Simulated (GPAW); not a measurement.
# O K-edge XANES of ZrO2 (Cubic zirconia, Fm-3m), part 2 of 4

Aim: the dependence of the O K near-edge features of ZrO2 (Cubic zirconia, Fm-3m) on volume.

GPAW 26.7.0; X-ray absorption from dipole matrix elements to empty bands, plane-wave PAW PBE.

So far. Step 2 (Ground state of the crystal): The mesh shows a gap of 3.36 eV, so the hole is first treated in a charged cell, without the excited electron.

The database entry behind the starting cell differs from later determinations by our own check (about 0.5 % short), so it need not match the best structure at ambient conditions.

**4. Spectrum with FCH, O atom 2**

The holes are 6.2 Å apart. In GPAW the data set carries the hole's charge, so charge=0 means a charged cell and charge=-1 a neutral one. The excited electron is left out and a uniform background balances the charge. After the field has converged, empty bands are computed with the density fixed and the dipole matrix elements are summed.

The absorber has 4 Zr at 2.20 Å (tetrahedral, site symmetry -43m).

xas.py reads:

```python
import numpy as np
from ase import Atoms
from ase.parallel import parprint, paropen
from gpaw import GPAW, PW, FermiDirac, Mixer, MixerDif, setup_paths
from gpaw.test import gen
setup_paths.insert(0, '.')
gen('O', name='fch1s', xcname='PBE', corehole=(1, 0, 1), write_xml=True)
from gpaw.mpi import world
world.barrier()

atoms = Atoms('Zr6O12',
    cell=[[2.535, 5.07, 2.535],
     [5.07, -2.535, -2.535],
     [-2.535, 5.07, -2.535]],
    scaled_positions=[[0, 0, 0],
     [0.5, 0.33333333, 0.16666667],
     [0, 0.66666667, 0.33333333],
     [0, 0.33333333, 0.66666667],
     [0.5, 0.66666667, 0.83333333],
     [0.5, 0, 0.5],
     [0.125, 0, 0.625],
     [0.625, 0.33333333, 0.79166667],
     [0.125, 0.66666667, 0.95833333],
     [0.125, 0.33333333, 0.29166667],
     [0.625, 0.66666667, 0.45833333],
     [0.625, 0, 0.125],
     [0.375, 0, 0.875],
     [0.875, 0.33333333, 0.04166667],
     [0.375, 0.66666667, 0.20833333],
     [0.375, 0.33333333, 0.54166667],
     [0.875, 0.66666667, 0.70833333],
     [0.875, 0, 0.375]],
    pbc=True)
atoms.calc = calc = GPAW(legacy_gpaw=True, mode=PW(500, force_complex_dtype=True), xc='PBE', setups={6: 'fch1s'},
    kpts={'size': (3, 4, 4), 'gamma': True}, occupations=FermiDirac(0.02),
    charge=0, mixer=Mixer(0.1, 5, 50), maxiter=150,
    convergence={'density': 0.0001, 'eigenstates': 1e-6}, txt='scf.txt')
energy = atoms.get_potential_energy() + calc.get_reference_energy()
ef = calc.get_fermi_level()
out = dict(energy=energy, fermi=ef, forces=atoms.get_forces().tolist())
parprint(f'all-electron energy {energy:.4f} eV, Fermi level {ef:.4f} eV')
ev = np.array([[calc.get_eigenvalues(k, s) for k in range(len(calc.get_ibz_k_points()))] for s in range(calc.get_number_of_spins())])
out['homo'], out['lumo'], out['counts'] = ev[ev < ef].max(), ev[ev > ef].min(), sorted(set((ev < ef).sum((0, 2)).tolist()))
out['filled'] = (ev[:, 0] < ef).sum(1).tolist()

from ase.units import Ha
from gpaw.xas import dipole_matrix_elements
nb = int(calc.get_number_of_electrons() / 2) + 149
top, nb = nb, nb + 8 + nb // 12
nscf = calc.fixed_density(kpts={'size': (4, 5, 5), 'gamma': True}, nbands=nb,
    convergence={'bands': top, 'eigenstates': 5e-3}, maxiter=60, txt='nscf.txt')
cell = atoms.cell.array
ops = [cell.T @ U.T @ np.linalg.inv(cell.T) for U in nscf.wfs.kd.symmetry.op_scc]
filled = [72]  # bands filled in the ground state, by spin
E = np.arange(-6, 34, 0.1)
fwhm = np.interp(E, [4, 25], [0.9, 3.5])
Y, X, zero, highest = 0, 0, 1e9, 1e9
for spin in range(nscf.get_number_of_spins()):
    wfs = nscf.wfs
    mine = wfs.bd.get_slice()  # this rank's bands
    A = dipole_matrix_elements(wfs.setups[6])
    eps = np.zeros((wfs.kd.nibzkpts, nb))
    d = np.zeros((3, A.shape[1], wfs.kd.nibzkpts, nb), complex)
    for kpt in wfs.kpt_u:
        if kpt.s == spin and 6 in kpt.P_ani:
            eps[kpt.k, mine] = kpt.eps_n * Ha
            d[:, :, kpt.k, mine] = (kpt.weight * wfs.nspins / 2) ** 0.5 * np.inner(A, kpt.P_ani[6])
    world.sum(eps)
    world.sum(d)
    T = np.einsum('amkn,bmkn->abkn', d, d.conj()).real
    T = sum(np.einsum('ai,ijkn,bj->abkn', R, T, R) for R in ops) / len(ops)
    empty = np.ones_like(eps, bool) & (np.arange(nb) >= filled[spin])
    zero, highest = min(zero, eps[empty].min()), min(highest, eps[:, top - 1].min())
    lines = [(eps, T, empty)] if spin == 0 else lines + [(eps, T, empty)]
for eps, T, empty in lines:
    f = np.einsum('aakn->akn', T).reshape(3, -1)
    x = eps.ravel() - zero
    w = np.interp(x, E, fwhm) / 2.35482
    g = np.exp(-0.5 * ((E[:, None] - x) / w) ** 2) / (w * (2 * np.pi) ** 0.5)
    Y = Y + (f * empty.ravel()) @ g.T
    X = X + (f * ~empty.ravel()) @ g.T
out.update(E=E.round(2).tolist(), xas=Y.tolist(), xes=X.tolist(), zero=zero, valid=highest - zero, nk=len(eps), nb=nb)
for i in range(0, len(E), 10):
    parprint(f'{E[i]:7.2f}', *(f'{v:10.3e}' for v in Y[:, i]))
import json
with paropen('out.json', 'w') as f:
    json.dump(out, f)
```

Launch:

```bash
OMP_NUM_THREADS=1 mpirun -n 4 gpaw python xas.py
```

Numbers of over 12 decimals in the logs are rounded to 6 here.

The program printed:

```text
Input parameters:
  convergence: {density: 0.0001,
                eigenstates: 1e-06}
  kpts: {gamma: True,
         size: (3, 4, 4)}
  maxiter: 150
  mixer: {backend: pulay,
          beta: 0.1,
          method: separate,
          nmaxold: 5,
          weight: 50}
  mode: {ecut: 500.0,
         force_complex_dtype: True,
         name: pw}
  occupations: {fixmagmom: False,
                name: fermi-dirac,
                width: 0.02}
  setups: {6: fch1s}
  xc: PBE

Initialize ...

[... PAW data sets ...]

Reference energy: -611296.856093  # eV

Spin-paired calculation

[... convergence settings ...]
Symmetries present (total): 2
  [... symmetry matrices ...]

48 k-points: 3 x 4 x 4 Monkhorst-Pack grid + [0.000000,1/8,1/8]
17 k-points in the irreducible part of the Brillouin zone
       k-points in crystal coordinates                weights
   0:     0.00000000    0.00000000    0.00000000          1/48
   1:     0.00000000    0.25000000   -0.25000000          4/48
   2:     0.00000000    0.25000000    0.00000000          2/48
   3:     0.00000000    0.25000000    0.50000000          2/48
   4:     0.00000000    0.50000000    0.00000000          1/48
   5:     0.00000000    0.50000000    0.25000000          4/48
   6:     0.00000000    0.50000000    0.50000000          2/48
   7:     0.33333333   -0.25000000    0.50000000          2/48
   8:     0.33333333    0.00000000    0.00000000          2/48
   9:     0.33333333    0.00000000    0.25000000          4/48
          ...
  16:     0.33333333    0.50000000    0.50000000          4/48

Wave functions: Plane wave expansion
  Cutoff energy: 500.000 eV
  Number of coefficients (min, max): 4944, 4985
  Pulay-stress correction: 0.000000 eV/Ang^3 (de/decut=0.000000)
  Using FFTW library
  Wavefunction extrapolation:
    Improved wavefunction reuse through dual PAW basis

Occupation numbers: Fermi-Dirac:
  width: 0.0200  # eV

Eigensolver
   Davidson(niter=2)

Densities:
  Coarse grid: 35*35*35 grid
  Fine grid: 70*70*70 grid
  Total Charge: 1.000000

Density mixing:
  Method: separate
  Backend: pulay
  Linear mixing parameter: 0.1
  old densities: 5
  Width of damping distribution: 1.1
  Damping of long wavelength oscillations: 50

[... Hamiltonian set-up ...]
Number of atoms: 18
Number of atomic orbitals: 126
Number of bands in calculation: 91
Number of valence electrons: 144
Bands to converge: occupied

... initialized

Initializing position-dependent things.

Density initialized from atomic densities
Creating initial wave functions:
  91 bands from LCAO basis set

                 O
               O      O
             Zr
           O     OZr   O
         O     O      O
          Zr       Zr
            ZrO     O
               O
                Zr

Atomic positions and initial magnetic moments

Positions:
   0 Zr     0.000000    0.000000    0.000000    ( 0.0000,  0.0000,  0.0000)
   1 Zr     2.535000    2.535000    0.000000    ( 0.0000,  0.0000,  0.0000)
   2 Zr     2.535000   -0.000000   -2.535000    ( 0.0000,  0.0000,  0.0000)
   3 Zr    -0.000000    2.535000   -2.535000    ( 0.0000,  0.0000,  0.0000)
   4 Zr     2.535000    5.070000   -2.535000    ( 0.0000,  0.0000,  0.0000)
   5 Zr     0.000000    5.070000    0.000000    ( 0.0000,  0.0000,  0.0000)
   6 O     -1.267500    3.802500   -1.267500    ( 0.0000,  0.0000,  0.0000)
[...]
15 O      1.267500    3.802500   -1.267500    ( 0.0000,  0.0000,  0.0000)
  16 O      3.802500    6.337500   -1.267500    ( 0.0000,  0.0000,  0.0000)
  17 O      1.267500    6.337500    1.267500    ( 0.0000,  0.0000,  0.0000)

Unit cell:
           periodic     x           y           z      points  spacing
  1. axis:    yes    2.535000    5.070000    2.535000    35     0.1673
  2. axis:    yes    5.070000   -2.535000   -2.535000    35     0.1536
  3. axis:    yes   -2.535000    5.070000   -2.535000    35     0.1469

  Lengths:   6.209456   6.209456   6.209456
  Angles:  120.000000  70.528779  99.594068

Effective grid spacing dv^(1/3) = 0.1658

iter:   1  -218.055072
iter:   2  -204.448661   -0.41  -0.89
iter:   3  -189.657517   +0.27  -0.98
iter:   4  -190.011219   -1.17  -1.35
iter:   5  -190.874589   -0.91  -1.40
iter:   6  -189.942580   -1.00  -1.61
iter:   7  -189.781522   -1.39  -2.06
iter:   8  -189.794404   -2.13  -2.04
iter:   9  -189.776017c  -1.97  -2.30
iter:  10  -189.731309c  -2.62  -2.44
iter:  11  -189.728934c  -3.24  -2.91
iter:  12  -189.728523c  -4.64  -3.17
iter:  13  -189.728859c  -4.34  -3.31
iter:  14  -189.728633c  -4.29  -3.33
iter:  15  -189.728629c  -4.90  -3.47
iter:  16  -189.728644c  -5.88  -3.62
iter:  17  -189.728592c  -4.94  -3.64
iter:  18  -189.728589c  -6.43c -4.12c

Converged after 18 iterations.

Dipole moment: (-0.132424, -0.070319, -0.132424) |e|*Ang

Energy contributions relative to reference atoms: (reference = -611296.856093)

Kinetic:       +102.824492
Potential:     -146.693512
External:        +0.000000
XC:            -147.106879
Entropy (-ST):   -0.000000
Local:           +1.247310
SIC:             +0.000000
--------------------------
Free energy:   -189.728589
Extrapolated:  -189.728589

Showing only first 2 kpts
 Kpt  Band  Eigenvalues  Occupancy
  0    70      7.82628    2.00000
  0    71      7.87071    2.00000
  0    72     11.69848    0.00000
  0    73     11.69941    0.00000

  1    70      7.80901    2.00000
  1    71      7.86958    2.00000
  1    72     11.91186    0.00000
[...]
Fermi level: 9.13755

Gap: 3.341 eV
Transition (v -> c):
  (s=0, k=4, n=71, [0.00, 0.50, 0.00]) -> (s=0, k=0, n=72, [0.00, 0.00, 0.00])
Direct/indirect transitions are different
Direct gap: 3.676 eV
Transition at: (s=0, k=2, n=71, [0.00, 0.25, 0.00])

Forces in eV/Ang:
  0 Zr   -1.65200    1.71635   -1.65200
  1 Zr   -0.01431   -0.01624   -0.04909
  2 Zr   -1.75887   -1.64525    1.83740
  3 Zr    1.83740   -1.64525   -1.75887
  4 Zr   -0.04909   -0.01624   -0.01431
  5 Zr    1.64113    1.61513    1.64113
  6 O    -0.03207   -0.04702   -0.03207
[...]
15 O    -1.07866   -0.02857   -0.02668
 16 O     0.81334    0.26859    0.27009
 17 O     0.01508    0.54115    0.01508
Scalar-relativistic atomic PBE calculation for O (Oxygen, Z=8)
Core hole in 1s state (1s occupation: 1.0)
300 radial gridpoints.
|------------------------------------------------|
|------------------------------------------------|
[... the atom generator's iteration count ...]

Energy contributions:
-------------------------
Kinetic:      +54.482386
XC:            -6.221029
Potential:   -102.872811
-------------------------
Total:        -54.611454

state      eigenvalue         ekin         rmax
-----------------------------------------------
1s^1.0 :   -21.894578    30.998381        0.126
2s^2.0 :    -1.608483     4.112072        0.796
2p^4.0 :    -1.062351     3.814965        0.685
-----------------------------------------------
(units: Bohr and Hartree)

Generating PAW setup
Kinetic energy of the core from tauc = 31.023928
Cutoffs:
rc(s)=1.300
rc(p)=1.130
rc(d)=1.170
rc(vbar)=1.300
rc(comp)=1.260
rc(nct)=1.300

Kinetic energy of the core states: 30.998381
Charge: 1.0
Core electrons: 1.0
Valence electrons: 6.0
Pseudo-core charge: 0.000187
Shape function alpha=6.299
Pseudo-electron charge 5.288669
state    eigenvalue         norm
--------------------------------
2s(2) :    -1.608483     1.066038
*s    :    -0.608483
2p(4) :    -1.062351     0.789101
*p    :    -0.062351
*d    :     0.000000
--------------------------------

Diagonalizing with gridspacing h=0.050

state   all-electron     PAW
-------------------------------
2s:      -1.608483    -1.609927
2p:      -1.062351    -1.068630
*d:                   -0.061610
*f:                   -0.013338
-------------------------------
all-electron energy -611486.5847 eV, Fermi level 9.1375 eV
[...]
31.00  4.459e-05  4.456e-05  4.459e-05
  32.00  4.973e-05  4.966e-05  4.973e-05
  33.00  4.782e-05  4.780e-05  4.782e-05
```

Wall time 4 min (4 MPI ranks of Intel Xeon Platinum 8559C (Emerald Rapids), shared host); peak memory 0.7 GiB; 16 min of CPU time.

The O K spectrum, O atom 2, full core hole (charged cell) (energy from the lowest empty level; intensity scaled to a mean of 1 over the first 20 eV):

| E (eV) | intensity |
| --- | --- |
| -2.0 | 0.00 |
| -0.5 | 0.05 |
| 1.0 | 1.17 |
| 2.5 | 0.74 |
| 4.0 | 2.53 |
| 5.5 | 0.71 |
| 7.0 | 0.70 |
| 8.5 | 0.33 |
| 10.0 | 0.73 |
| 11.5 | 1.43 |
| 13.0 | 1.33 |
| 14.5 | 1.03 |
| 16.0 | 0.89 |
| 17.5 | 0.77 |
| 19.0 | 0.61 |
| 20.5 | 0.79 |
| 22.0 | 1.11 |
| 23.5 | 1.06 |
| 25.0 | 0.69 |
| 26.5 | 0.48 |
| 28.0 | 0.47 |
| 29.5 | 0.54 |
| 31.0 | 0.72 |

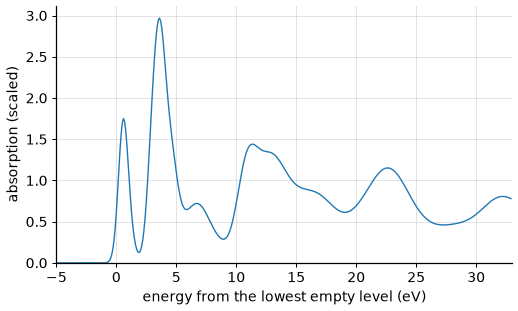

The O K edge, O atom 2, full core hole (charged cell): main maxima at 0.6, 3.6 and 11.3 eV.

Main maxima below 24 eV (height): 0.6 eV (1.75), 3.6 eV (2.97), 6.7 eV (0.72), 11.3 eV (1.44) and 22.6 eV (1.15). A K edge sees empty p states; the first features are O p mixed into the empty d states of the Zr neighbours, and the broad ones above probably into the cations' higher empty bands.

The hole costs E(hole) − E(ground) = 527.86 eV, and the lowest empty level of the hole cell on the spectrum's mesh lies at 11.70 eV, which puts the zero at 539.56 eV. One term is added: -8.91 eV, since the hole is spin-paired here and a spin-polarised one costs that much less in the free atom (computed apart). The photon energy is then 530.65 eV. The functional and the charged cell's background leave an error of a few eV in such absolute values.

**5. Reference energy of the supercell**

The cell changes for the next run, so it gets a reference energy of its own.

The cell differs from the one that the last finished run ended in (a 6.209 → 6.083 Å, b 6.209 → 6.083 Å, c 6.209 → 6.083 Å).

scf.py reads:

```python
import numpy as np
from ase import Atoms
from ase.parallel import parprint, paropen
from gpaw import GPAW, PW, FermiDirac, Mixer, MixerDif, setup_paths
from gpaw.test import gen
setup_paths.insert(0, '.')
gen('O', name='nch1s', xcname='PBE', corehole=(1, 0, 0), write_xml=True)
from gpaw.mpi import world
world.barrier()

atoms = Atoms('Zr6O12',
    cell=[[2.48325079, 4.96650157, 2.48325079],
     [4.96650157, -2.48325079, -2.48325079],
     [-2.48325079, 4.96650157, -2.48325079]],
    scaled_positions=[[0, 0, 0],
     [0.5, 0.33333333, 0.16666667],
     [0, 0.66666667, 0.33333333],
     [0, 0.33333333, 0.66666667],
     [0.5, 0.66666667, 0.83333333],
     [0.5, 0, 0.5],
     [0.125, 0, 0.625],
     [0.625, 0.33333333, 0.79166667],
     [0.125, 0.66666667, 0.95833333],
     [0.125, 0.33333333, 0.29166667],
     [0.625, 0.66666667, 0.45833333],
     [0.625, 0, 0.125],
     [0.375, 0, 0.875],
     [0.875, 0.33333333, 0.04166667],
     [0.375, 0.66666667, 0.20833333],
     [0.375, 0.33333333, 0.54166667],
     [0.875, 0.66666667, 0.70833333],
     [0.875, 0, 0.375]],
    pbc=True)
atoms.calc = calc = GPAW(legacy_gpaw=True, mode=PW(500, force_complex_dtype=True), xc='PBE', setups={6: 'nch1s'},
    kpts={'size': (3, 4, 4), 'gamma': True}, occupations=FermiDirac(0.02),
    charge=0, mixer=Mixer(0.1, 5, 50), maxiter=150,
    convergence={'density': 0.0001, 'eigenstates': 1e-6}, txt='scf.txt')
energy = atoms.get_potential_energy() + calc.get_reference_energy()
ef = calc.get_fermi_level()
out = dict(energy=energy, fermi=ef, forces=atoms.get_forces().tolist())
parprint(f'all-electron energy {energy:.4f} eV, Fermi level {ef:.4f} eV')
ev = np.array([[calc.get_eigenvalues(k, s) for k in range(len(calc.get_ibz_k_points()))] for s in range(calc.get_number_of_spins())])
out['homo'], out['lumo'], out['counts'] = ev[ev < ef].max(), ev[ev > ef].min(), sorted(set((ev < ef).sum((0, 2)).tolist()))
out['filled'] = (ev[:, 0] < ef).sum(1).tolist()
import json
with paropen('out.json', 'w') as f:
    json.dump(out, f)
```

Launch:

```bash
OMP_NUM_THREADS=1 mpirun -n 4 gpaw python scf.py
```

The program printed:

```text
Input parameters:
  convergence: {density: 0.0001,
                eigenstates: 1e-06}
  kpts: {gamma: True,
         size: (3, 4, 4)}
  maxiter: 150
  mixer: {backend: pulay,
          beta: 0.1,
          method: separate,
          nmaxold: 5,
          weight: 50}
  mode: {ecut: 500.0,
         force_complex_dtype: True,
         name: pw}
  occupations: {fixmagmom: False,
                name: fermi-dirac,
[...]
2s(2) :    -0.880545     1.081993
*s    :     0.119455
2p(4) :    -0.331818     0.878848
*p    :     0.668182
*d    :     0.000000
--------------------------------

Diagonalizing with gridspacing h=0.050

state   all-electron     PAW
-------------------------------
2s:      -0.880545    -0.881653
2p:      -0.331818    -0.335594
*d:                    0.049820
*f:                    0.077145
-------------------------------
all-electron energy -612013.4823 eV, Fermi level 9.9274 eV
[key lines of the parts left out:]
Converged after 16 iterations.
Dipole moment: (-0.000001, 0.000003, -0.000001) |e|*Ang
Free energy:   -161.827145
Fermi level: 9.92736
```

Elapsed: 65 s, on 4 MPI ranks; peak memory 0.38 GiB; 4.3 min of CPU time.

Reference energy: -612013.482 eV with the cores included.

**6. Spectrum with FCH, O atom 2**

Shorter bonds are expected to push antibonding states and scattering resonances up, and longer ones down; the cell is scaled to test that.

Changed against the first core-hole run: volume scale from 1 to 0.94.

Edit xas.py of step 4 so:

```diff
@@ -11,5 +11,5 @@
 atoms = Atoms('Zr6O12',
-    cell=[[2.535, 5.07, 2.535],
-     [5.07, -2.535, -2.535],
-     [-2.535, 5.07, -2.535]],
+    cell=[[2.48325079, 4.96650157, 2.48325079],
+     [4.96650157, -2.48325079, -2.48325079],
+     [-2.48325079, 4.96650157, -2.48325079]],
     scaled_positions=[[0, 0, 0],
@@ -47,3 +47,3 @@
 from gpaw.xas import dipole_matrix_elements
-nb = int(calc.get_number_of_electrons() / 2) + 149
+nb = int(calc.get_number_of_electrons() / 2) + 142
 top, nb = nb, nb + 8 + nb // 12
```

Launch:

```bash
OMP_NUM_THREADS=1 mpirun -n 4 gpaw python xas.py
```

The program printed:

```text
Input parameters:
  convergence: {density: 0.0001,
                eigenstates: 1e-06}
  kpts: {gamma: True,
         size: (3, 4, 4)}
  maxiter: 150
  mixer: {backend: pulay,
          beta: 0.1,
          method: separate,
          nmaxold: 5,
          weight: 50}
  mode: {ecut: 500.0,
         force_complex_dtype: True,
         name: pw}
  occupations: {fixmagmom: False,
                name: fermi-dirac,
[...]
*p    :    -0.062351
*d    :     0.000000
--------------------------------

Diagonalizing with gridspacing h=0.050

state   all-electron     PAW
-------------------------------
2s:      -1.608483    -1.609927
2p:      -1.062351    -1.068630
*d:                   -0.061610
*f:                   -0.013338
-------------------------------
all-electron energy -611486.4085 eV, Fermi level 9.7944 eV
[...]
32.00  4.163e-05  4.163e-05  4.163e-05
  33.00  4.819e-05  4.811e-05  4.818e-05
[key lines of the parts left out:]
Converged after 19 iterations.
Dipole moment: (-0.126643, -0.066126, -0.126650) |e|*Ang
Free energy:   -189.552379
Fermi level: 9.79437
```

It took 4.3 min on 4 MPI ranks; peak memory 0.79 GiB; 17 min of CPU time.

| E (eV) | first run | this run |
| --- | --- | --- |
| -2.0 | 0.00 | 0.00 |
| -1.0 | 0.00 | 0.00 |
| 0.0 | 0.61 | 0.51 |
| 1.0 | 1.17 | 1.42 |
| 2.0 | 0.14 | 0.09 |
| 3.0 | 2.05 | 1.03 |
| 4.0 | 2.53 | 2.97 |
| 5.0 | 1.10 | 1.62 |
| 6.0 | 0.65 | 0.85 |
| 7.0 | 0.70 | 0.74 |
| 8.0 | 0.45 | 0.49 |
| 9.0 | 0.29 | 0.25 |
| 10.0 | 0.73 | 0.30 |
| 11.0 | 1.40 | 1.00 |
| 12.0 | 1.38 | 1.53 |
| 13.0 | 1.33 | 1.47 |
| 14.0 | 1.14 | 1.32 |
| 15.0 | 0.95 | 1.05 |
| 16.0 | 0.89 | 0.90 |
| 17.0 | 0.83 | 0.84 |
| 18.0 | 0.70 | 0.73 |
| 19.0 | 0.61 | 0.61 |
| 20.0 | 0.69 | 0.58 |
| 21.0 | 0.90 | 0.72 |
| 22.0 | 1.11 | 0.95 |
| 23.0 | 1.13 | 1.14 |
| 24.0 | 0.94 | 1.13 |
| 25.0 | 0.69 | 0.93 |
| 26.0 | 0.52 | 0.69 |
| 27.0 | 0.46 | 0.53 |
| 28.0 | 0.47 | 0.48 |
| 29.0 | 0.50 | 0.48 |
| 30.0 | 0.59 | 0.49 |
| 31.0 | 0.72 | 0.55 |
| 32.0 | 0.80 | 0.67 |

Against the first run the r.m.s. difference is 25 %. A shift of +0.2 eV leaves 16 %. The highest intensity below 16 eV goes from 3.6 eV (2.97) to 4.0 eV (2.97).

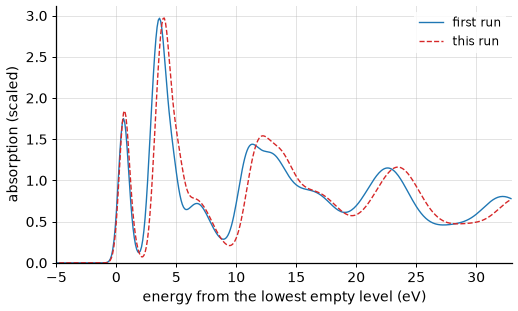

The effect of the change (volume scale from 1 to 0.94).

The photon energy of the zero moves by +0.17 eV.

(Continued in part 3 of 4.)

[Banner, clock and machine lines of the logs are left out without a mark of their own.]

[Logs are printed without paths, hosts, clocks, repeated set-up lines and the standing remarks that a program may print on its own settings, such as how far it seeks lower states.]

[Hosts, paths, dates, database ids (printed as entryN), source tags and the programs' standing remarks are cut or masked in the printed files.]

[Lists of maxima count a maximum above −3 eV only where it reaches 4 % of the highest in the window and stands out from its surroundings by 2 % of it (1.5 % where it reaches 55 %); shoulders and weaker maxima are passed over, and of the rest the first, up to two pre-edge ones and the few strongest are named.]
